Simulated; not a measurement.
# Al$_{15}$As$_{16}$ (charge −1): geometry relaxation (part 1 of 3)

System: Al$_{15}$As$_{16}$ (defect cell, 31 atoms in the cell, total charge −1).
Method: DFT PBE, scalar-relativistic, plane waves, PAW, spin-polarised.

The structure derives from a Materials Project entry. It belongs to a series of runs on one base structure; here: Al vacancy (site a), charge -1, atoms relaxed at the host's cell.

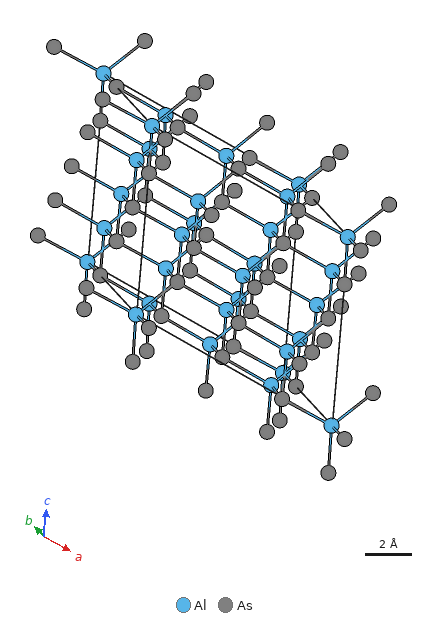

**Figure 1.** The structure as given in the input (ball-and-stick view of the cell of the calculation, seen slightly off an axis; bonded neighbours outside the cell are drawn too). Near neighbours in the crystal (not all of them lie inside the picture): Al has 4 As at 2.48 to 2.50 Å; As has 3 Al at 2.48 Å; As has 4 Al at 2.48 to 2.50 Å.

**The input**
```yaml
crystal:
  lattice:
    - [5.727912321, 5.727912321, 5.727912321]
    - [-5.727912321, 5.727912321, -5.727912321]
    - [-5.727912321, -5.727912321, 5.727912321]
  atoms:
    - { symbol: Al, position: [0.5, 0.5014768085, -0.0028114441] }
    - { symbol: Al, position: [0.7471885559, 0.5014768085, 0.75] }
    - { symbol: Al, position: [0.5, 0.25, 0.25] }
    - { symbol: Al, position: [0.7485231915, 0.2457117473, -0.0014768085] }
    - { symbol: Al, position: [0.0, 0.25, 0.75] }
    - { symbol: Al, position: [0.5, -0.0028114441, 0.5014768085] }
    - { symbol: Al, position: [0.7485231915, -0.0014768085, 0.2457117473] }
    - { symbol: Al, position: [-0.0042882527, -0.0014768085, -0.0014768085] }
    - { symbol: Al, position: [0.2514768085, -0.0028114441, 0.75] }
    - { symbol: Al, position: [0.7471885559, 0.75, 0.5014768085] }
    - { symbol: Al, position: [0.0, 0.75, 0.25] }
    - { symbol: Al, position: [0.2514768085, 0.75, -0.0028114441] }
    - { symbol: Al, position: [0.0042882527, 0.5028114441, 0.5028114441] }
    - { symbol: Al, position: [0.2528114441, 0.5028114441, 0.2542882527] }
    - { symbol: Al, position: [0.2528114441, 0.2542882527, 0.5028114441] }
    - { symbol: As, position: [0.74162683, -0.00837317, -0.00837317], spin: 0.5 }
    - { symbol: As, position: [0.7491745328, 0.75, 0.2502119894] }
    - { symbol: As, position: [0.0002119894, 0.75, -0.0008254672] }
    - { symbol: As, position: [0.7510374565, 0.5008254672, 0.5008254672] }
    - { symbol: As, position: [-0.0002119894, 0.4989625435, 0.2497880106] }
    - { symbol: As, position: [0.2508254672, 0.5008254672, 0.0010374565] }
    - { symbol: As, position: [0.7491745328, 0.2502119894, 0.75] }
    - { symbol: As, position: [-0.0002119894, 0.2497880106, 0.4989625435] }
    - { symbol: As, position: [0.2489625435, 0.2497880106, 0.2497880106] }
    - { symbol: As, position: [0.5, 0.2502119894, -0.0008254672] }
    - { symbol: As, position: [0.0002119894, -0.0008254672, 0.75] }
    - { symbol: As, position: [0.2508254672, 0.0010374565, 0.5008254672] }
    - { symbol: As, position: [0.5, -0.0008254672, 0.2502119894] }
    - { symbol: As, position: [0.25837317, 0.75, 0.75], spin: 0.5 }
    - { symbol: As, position: [0.5, 0.75, 0.50837317], spin: 0.5 }
    - { symbol: As, position: [0.5, 0.50837317, 0.75], spin: 0.5 }
  host:
    lattice:
      - [0.0, 2.8639561605, 2.8639561605]
      - [2.8639561605, 0.0, 2.8639561605]
      - [2.8639561605, 2.8639561605, 0.0]
    atoms:
      - { symbol: Al, position: [0.0, 0.0, 0.0] }
      - { symbol: As, position: [0.75, 0.75, 0.75] }
total_charge: -1
basis:
  ecutwfc: 420
  xc_grid: 2
kpoints:
  mp_grid: { grid: [3, 3, 3], shift: [0.0, 0.0, 0.0] }
hamiltonian:
  xc: pbe
scf:
  occupations: { method: gaussian, width: 0.01 }
output:
  forces: true
  stress: false
  eigenvalues: true
  populations: true
  charged_corrections:
    defect_position: [0.5, 0.75, 0.75]
    epsilon: [[11.5641, 0.0, 0.0], [0.0, 11.5641, 0.0], [0.0, 0.0, 11.5641]]
  write_density: true
  write_potential: true
  elf: true
  volumetric_format: npy
magnetization:
  spin_polarized: true
relax:
  adjacent_minimum: "off"
  f_tol: 0.025
  max_steps: 45
```

Command:
```bash
dft run input.yaml --threads 4 --pin off --max-ram 10240MiB --backend cpu --events-out ev --progress --plain --runs-dir out
```

**What the program printed**
```
Engine: dft, x86_64-unknown-linux-gnu
Pseudopotentials: kind: paw
Pseudopotential: Al, paw, valence charge 3, recommended cutoff 420 eV (normal), Al.paw
Pseudopotential: As, paw, valence charge 15, recommended cutoff 420 eV (normal), As.paw
Functional definition: PBE
  parameter kappa = 0.804
  parameter beta = 0.06672455060314922
  exchange = pbe_x(kappa = kappa, mu = beta*pi^2/3)
  correlation = pbe_c(beta = beta)
Crystal: 31 atoms, lattice volume = 751.708 Å³
Basis set: ecut = 420 eV, 14771 PW (Γ), exchange–correlation on 144×144×144 points (8 copies of the dense FFT grid, shifted against one another)
Bands: 175, of which v1, the nominal top of the filled ones, is band 143 counted from 1 (142 counted from 0)
Symmetry: 24 space group operations
Space group: I-43m (ITA 217), of the structure as read, at distance tolerance 9.1e-5 Å
Magnetic group: BNS 217.78 (UNI 1580), of the structure as read, at distance tolerance 9.1e-5 Å
k-points: 4 of 27 (time reversal used)
Non-local potential: Al, projectors of the file, l = 0: 2, l = 1: 2, l = 2: 1
Non-local potential: As, projectors of the file, l = 0: 2, l = 1: 2, l = 2: 3, l = 3: 1
PAW form: soft (Blöchl's): semilocal exchange-correlation on the pseudo side does not see the compensation charge
PAW one-centre angular grid: Al, 110 points (default); XC on 64 Gauss nodes
PAW one-centre angular grid: As, 590 points (default); XC on 64 Gauss nodes
Initial density: superposition of atomic densities (chi_scale 0.1, normalization cell)
Starting moments: Σ|m| = 2 μB on 4 of 31 sites
Initial wavefunctions: pseudopotential atomic-orbital guess
Functional: x = pbe(κ = 0.804, μ = 0.2195149727645171), c = pbe(β = 0.06672455060314922)
SCF iter   1: F=—  HF=-85767.986982 eV  |F-HF|=—  |Δ(HF+E_count)|=         —  Δρ=2.26e-2 (↑2.26e-2 ↓2.06e-2)  dr2=9.56e0  dr2_m=1.21e0  M=0.889 μB ∫|m|=0.911 μB  β_m=0.30  ethr=3.10e-3  ⟨swp⟩=5.9  Hψ=5301  notcnv=0  defer=28
preconditioner: auto → Resta (q_TF=auto, 2.322 Å⁻¹)  ε∞=4.3  [insulator: Δε(μ)=0.041 eV  Ē_g=8.323 eV  σ=0.010 eV  W_gap=0.82  n_scr=140 (ndim 8)  ℏωp=15.2 eV  f_vac=0.000  D(μ)=32.53/eV (n_scr^D=320)  ε∞_Penn≈4.3]
spin=Collinear: Resta preconditioning applied to the charge; magnetization (m = ρ↑ − ρ↓) channel mixes plain (no charge-response kernel on spin).
SCF iter   2: F=—  HF=-85767.260646 eV  |F-HF|=—  |Δ(HF+E_count)|=   7.26e-1  Δρ=1.66e-2 (↑1.66e-2 ↓1.52e-2)  dr2=5.30e0  dr2_m=6.01e-1  M=0.889 μB ∫|m|=0.914 μB  β_m=0.30  ethr=3.10e-3  ⟨swp⟩=1.0  Hψ=1616  notcnv=0  defer=60
SCF iter   3: F=—  HF=-85766.322925 eV  |F-HF|=—  |Δ(HF+E_count)|=   9.38e-1  Δρ=7.14e-3 (↑6.86e-3 ↓7.14e-3)  dr2=1.52e-1  dr2_m=2.96e-1  M=0.889 μB ∫|m|=0.916 μB  β_m=0.30  ethr=1.85e-3  ⟨swp⟩=2.0  Hψ=1726  notcnv=0  defer=98
SCF iter   4: F=—  HF=-85766.364514 eV  |F-HF|=—  |Δ(HF+E_count)|=   4.16e-2  Δρ=4.95e-3 (↑4.69e-3 ↓4.95e-3)  dr2=5.08e-2  dr2_m=1.47e-1  M=0.889 μB ∫|m|=0.920 μB  β_m=0.30  ethr=5.31e-5  ⟨swp⟩=3.0  Hψ=1725  notcnv=0  defer=216
SCF iter   5: F=—  HF=-85766.405756 eV  |F-HF|=—  |Δ(HF+E_count)|=   4.12e-2  Δρ=3.33e-3 (↑3.22e-3 ↓3.33e-3)  dr2=6.51e-3  dr2_m=7.26e-2  M=0.889 μB ∫|m|=0.923 μB  β_m=0.30  ethr=1.78e-5  ⟨swp⟩=2.4  Hψ=1735  notcnv=0  defer=216
SCF iter   6: F=—  HF=-85766.417761 eV  |F-HF|=—  |Δ(HF+E_count)|=   1.20e-2  Δρ=2.34e-3 (↑2.34e-3 ↓2.25e-3)  dr2=7.88e-4  dr2_m=3.60e-2  M=0.889 μB ∫|m|=0.926 μB  β_m=0.30  ethr=2.27e-6  ⟨swp⟩=2.0  Hψ=2584  notcnv=0  defer=216
Mixer restart at iter 6: flushing history
spin-set hold released at iteration 6 (site moments contracting): the magnetisation degrees of freedom join the quasi-Newton model from the next iteration; the mixer history was flushed
SCF iter   7: F=—  HF=-85766.420161 eV  |F-HF|=—  |Δ(HF+E_count)|=   2.40e-3  Δρ=1.64e-3 (↑1.64e-3 ↓1.59e-3)  dr2=4.93e-4  dr2_m=1.78e-2  M=0.889 μB ∫|m|=0.928 μB  β_m=0.65  ethr=2.75e-7  ⟨swp⟩=2.0  Hψ=2325  notcnv=0  defer=216
SCF iter   8: F=—  HF=-85766.423693 eV  |F-HF|=—  |Δ(HF+E_count)|=   3.53e-3  Δρ=5.45e-5 (↑5.45e-5 ↓4.84e-5)  dr2=6.20e-5  dr2_m=8.75e-6  M=0.889 μB ∫|m|=0.937 μB  β_m=0.58  ethr=1.72e-7  ⟨swp⟩=2.0  Hψ=1880  notcnv=0  defer=216
SCF iter   9: F=—  HF=-85766.423626 eV  |F-HF|=—  |Δ(HF+E_count)|=   6.79e-5  Δρ=2.99e-5 (↑2.97e-5 ↓2.99e-5)  dr2=1.97e-5  dr2_m=3.56e-6  M=0.889 μB ∫|m|=0.938 μB  β_m=0.79  ethr=5.46e-9  ⟨swp⟩=17.8  Hψ=14444  notcnv=0
SCF iter  10: F=—  HF=-85766.423660 eV  |F-HF|=—  |Δ(HF+E_count)|=   3.40e-5  Δρ=1.24e-5 (↑1.22e-5 ↓1.24e-5)  dr2=5.15e-6  dr2_m=3.84e-7  M=0.889 μB ∫|m|=0.939 μB  β_m=0.90  ethr=5.46e-9  ⟨swp⟩=10.5  Hψ=10599  notcnv=0
SCF iter  11: F=-85766.423670 eV  HF=-85766.423670 eV  |F-HF|=2.39e-7  |Δ(HF+E_count)|=   1.03e-5  Δρ=1.94e-6 (↑1.86e-6 ↓1.94e-6)  dr2=1.73e-7  dr2_m=4.31e-9  M=0.889 μB ∫|m|=0.939 μB  ethr=1.80e-9  ⟨swp⟩=10.4  Hψ=9815  notcnv=0
SCF 1 converged in 11 iterations: F = -85766.423670 eV  dr2 = 1.73e-7
  greatest PAW one-centre occupation: 0.999 electrons in one spin orbital (limit 2), on the As atom at site 30 (counted from 0), in its partial waves of l = 2
relax step   1: F+E_penalty+E_count = -85766.42367014 eV  Δ(F+E_penalty+E_count) = +0.000e0 eV  max|allowed force component| = 1.662e-1 eV/Å  Δτ_max = 0.0000 Å  (11 SCF iters, dr2 threshold 1.56e-5 eV, accepted)
Initial density: handed on by an earlier stage of this run
Starting moments: Σ|m| = 2 μB on 4 of 31 sites; this step starts from the density that it was given
Initial wavefunctions: those handed on with the density
iter 1 solved again at ethr=9.15e-6 eV; its pass at ethr=3.10e-3 eV (dr2=2.62e-2 eV) is discarded
SCF iter   1: F=—  HF=-85766.447695 eV  |F-HF|=—  |Δ(HF+E_count)|=         —  Δρ=2.87e-3 (↑2.87e-3 ↓2.38e-3)  dr2=2.59e-2  dr2_m=4.19e-2  M=0.889 μB ∫|m|=0.933 μB  β_m=0.30  ethr=9.15e-6  ⟨swp⟩=2.5  Hψ=4104  notcnv=0  defer=216
preconditioner: auto → Resta (q_TF=auto, 2.322 Å⁻¹)  ε∞=4.5  [insulator: Δε(μ)=0.024 eV  Ē_g=8.140 eV  σ=0.010 eV  W_gap=0.82  n_scr=140 (ndim 8)  ℏωp=15.2 eV  f_vac=0.005  D(μ)=33.82/eV (n_scr^D=320)  ε∞_Penn≈4.5]
spin=Collinear: Resta preconditioning applied to the charge; magnetization (m = ρ↑ − ρ↓) channel mixes plain (no charge-response kernel on spin).
SCF iter   2: F=—  HF=-85766.459849 eV  |F-HF|=—  |Δ(HF+E_count)|=   1.22e-2  Δρ=2.04e-3 (↑2.04e-3 ↓1.72e-3)  dr2=1.44e-2  dr2_m=2.11e-2  M=0.889 μB ∫|m|=0.933 μB  β_m=0.65  ethr=9.04e-6  ⟨swp⟩=2.0  Hψ=1630  notcnv=0  defer=216
SCF iter   3: F=—  HF=-85766.473676 eV  |F-HF|=—  |Δ(HF+E_count)|=   1.38e-2  Δρ=1.00e-4 (↑1.00e-4 ↓9.51e-5)  dr2=2.85e-4  dr2_m=1.76e-5  M=0.889 μB ∫|m|=0.932 μB  β_m=0.80  ethr=5.02e-6  ⟨swp⟩=2.9  Hψ=1826  notcnv=0  defer=216
SCF iter   4: F=—  HF=-85766.473653 eV  |F-HF|=—  |Δ(HF+E_count)|=   2.34e-5  Δρ=3.45e-5 (↑3.45e-5 ↓3.23e-5)  dr2=4.20e-5  dr2_m=1.03e-6  M=0.889 μB ∫|m|=0.932 μB  β_m=0.84  ethr=9.96e-8  ⟨swp⟩=2.0  Hψ=1848  notcnv=0  defer=216
SCF iter   5: F=—  HF=-85766.473664 eV  |F-HF|=—  |Δ(HF+E_count)|=   1.12e-5  Δρ=8.81e-6 (↑8.52e-6 ↓8.81e-6)  dr2=4.73e-6  dr2_m=4.67e-8  M=0.889 μB ∫|m|=0.932 μB  β_m=0.76  ethr=1.47e-8  ⟨swp⟩=2.0  Hψ=1848  notcnv=0  defer=216
iter 6 did not close the SCF: its close was put off for a magnetic moment that had not settled (scf_convergence_deferred on its scf_iter line)
SCF iter   6: F=-85766.473664 eV  HF=-85766.473664 eV  |F-HF|=5.87e-7  |Δ(HF+E_count)|=   3.79e-7  Δρ=4.00e-6 (↑3.98e-6 ↓4.00e-6)  dr2=6.40e-7  dr2_m=1.49e-8  M=0.889 μB ∫|m|=0.932 μB  β_m=0.88  ethr=6.04e-10  ⟨swp⟩=16.5  Hψ=12175  notcnv=0
SCF iter   7: F=-85766.473664 eV  HF=-85766.473664 eV  |F-HF|=3.29e-8  |Δ(HF+E_count)|=   7.14e-7  Δρ=1.02e-6 (↑1.02e-6 ↓9.63e-7)  dr2=4.20e-8  dr2_m=1.55e-10  M=0.889 μB ∫|m|=0.932 μB  ethr=2.24e-10  ⟨swp⟩=5.1  Hψ=7009  notcnv=0
SCF 2 converged in 7 iterations: F = -85766.473664 eV  dr2 = 4.20e-8
  greatest PAW one-centre occupation: 0.999 electrons in one spin orbital (limit 2), on the As atom at site 28 (counted from 0), in its partial waves of l = 2
relax step   2: F+E_penalty+E_count = -85766.47366438 eV  Δ(F+E_penalty+E_count) = -4.999e-2 eV  max|allowed force component| = 1.424e-2 eV/Å  Δτ_max = 0.0708 Å  (7 SCF iters, dr2 threshold 1.73e-6 eV, accepted)
iter 1 solved again at ethr=1.47e-11 eV; its pass at ethr=3.10e-3 eV (dr2=4.20e-8 eV) is discarded
SCF iter   1: F=—  HF=-85766.473664 eV  |F-HF|=—  |Δ(HF+E_count)|=         —  Δρ=1.02e-6 (↑1.02e-6 ↓9.63e-7)  dr2=4.20e-8  dr2_m=1.55e-10  M=0.889 μB ∫|m|=0.932 μB  β_m=0.30  ethr=1.47e-11  ⟨swp⟩=1.0  Hψ=3296  notcnv=0
preconditioner: auto → Resta (q_TF=auto, 2.322 Å⁻¹)  ε∞=4.5  [insulator: Δε(μ)=0.019 eV  Ē_g=8.129 eV  σ=0.010 eV  W_gap=0.77  n_scr=140 (ndim 8)  ℏωp=15.2 eV  f_vac=0.005  D(μ)=36.32/eV (n_scr^D=320)  ε∞_Penn≈4.5]
spin=Collinear: Resta preconditioning applied to the charge; magnetization (m = ρ↑ − ρ↓) channel mixes plain (no charge-response kernel on spin).
SCF iter   2: F=-85766.473664 eV  HF=-85766.473664 eV  |F-HF|=2.96e-8  |Δ(HF+E_count)|=   1.21e-8  Δρ=8.06e-7 (↑8.06e-7 ↓7.70e-7)  dr2=2.79e-8  dr2_m=8.99e-11  M=0.889 μB ∫|m|=0.932 μB  ethr=1.47e-11  ⟨swp⟩=6.0  Hψ=6252  notcnv=0
SCF 3 converged in 2 iterations: F = -85766.473664 eV  dr2 = 2.79e-8
  greatest PAW one-centre occupation: 0.999 electrons in one spin orbital (limit 2), on the As atom at site 29 (counted from 0), in its partial waves of l = 2
relax step   3: F+E_penalty+E_count = -85766.47366439 eV  Δ(F+E_penalty+E_count) = -8.833e-9 eV  max|allowed force component| = 1.424e-2 eV/Å  Δτ_max = 0.0000 Å  (2 SCF iters, accepted)
```

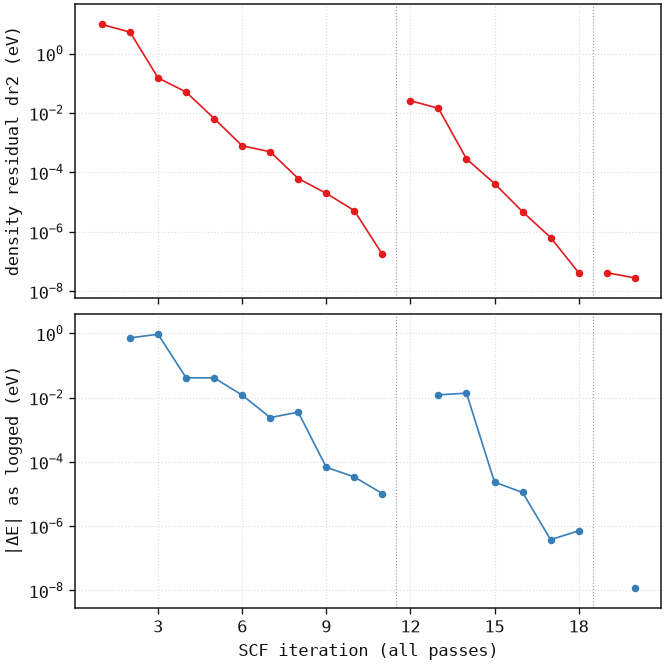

**Figure 2.** Convergence of the self-consistent field: density residual dr2 and size of the energy change against the SCF iteration. The dotted lines part the SCF passes of the relaxation: geometry steps, rejected trials and re-solves on a re-selected basis. The passes take 11, 7 and 2 iterations.

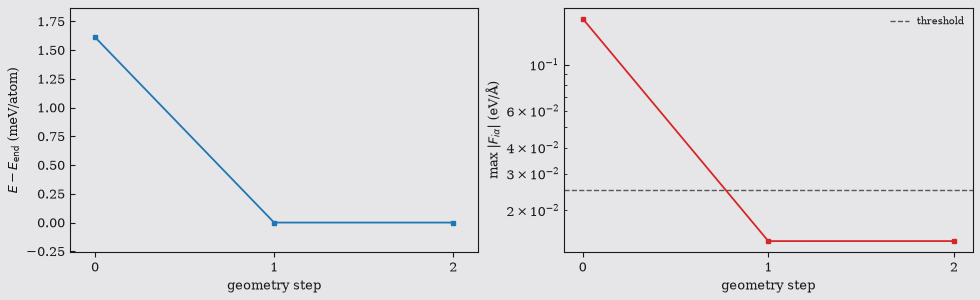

**Figure 3.** Progress of the relaxation, step by step (the first geometry is step 0 here and step 1 in the log).

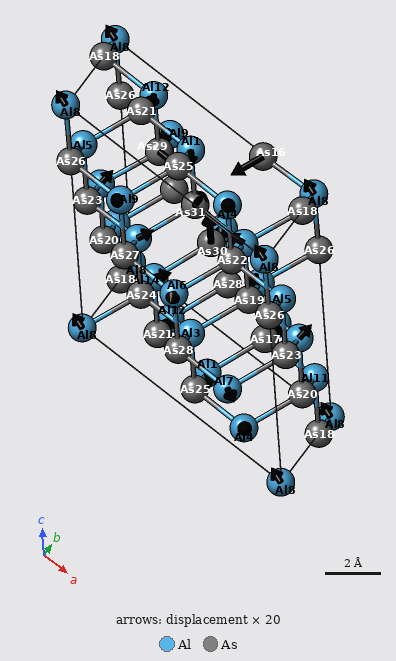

**Figure 4.** The starting structure with the displacements as black arrows, magnified 20 times (ball-and-stick view of the cell of the calculation, seen slightly off an axis). The energy falls by 1.6 meV per atom in 2 geometry steps. The largest force component goes from 0.17 to 0.014 eV/Å. The largest moves, 0.071 Å, are those of As16, As29, As30 and As31. By element the largest moves are As 0.071 Å, Al 0.036 Å. The lattice vectors keep their values. Among the contacts that change: Al10–As19 2.483 → 2.495 Å, Al10–As17 2.499 → 2.509 Å, Al10–As30 2.476 → 2.469 Å. Among the angles that change: As21–Al14–As30 111.4° → 113.9°. (Atoms are counted from 1 in the order of the input.)

```
SCF converged after 2 iterations
Magnetization: 0.8889 μB (143.4444 up, 142.5556 down)
Absolute magnetization: 0.9268 μB (∫|ρ↑−ρ↓|, with the PAW one-centre terms)
Spin contamination: 0.0046 ħ² per cell (⟨S²⟩ above its minimum at these occupations)
```

Run time: the PBE relaxation behind this (31 atoms in its input) needed 3.6 min of wall time on 4 threads of Intel Xeon at 2.5 GHz (Skylake/Cascade Lake), with a peak memory of 2.9 GiB. The machine was shared, and the program was a development build.
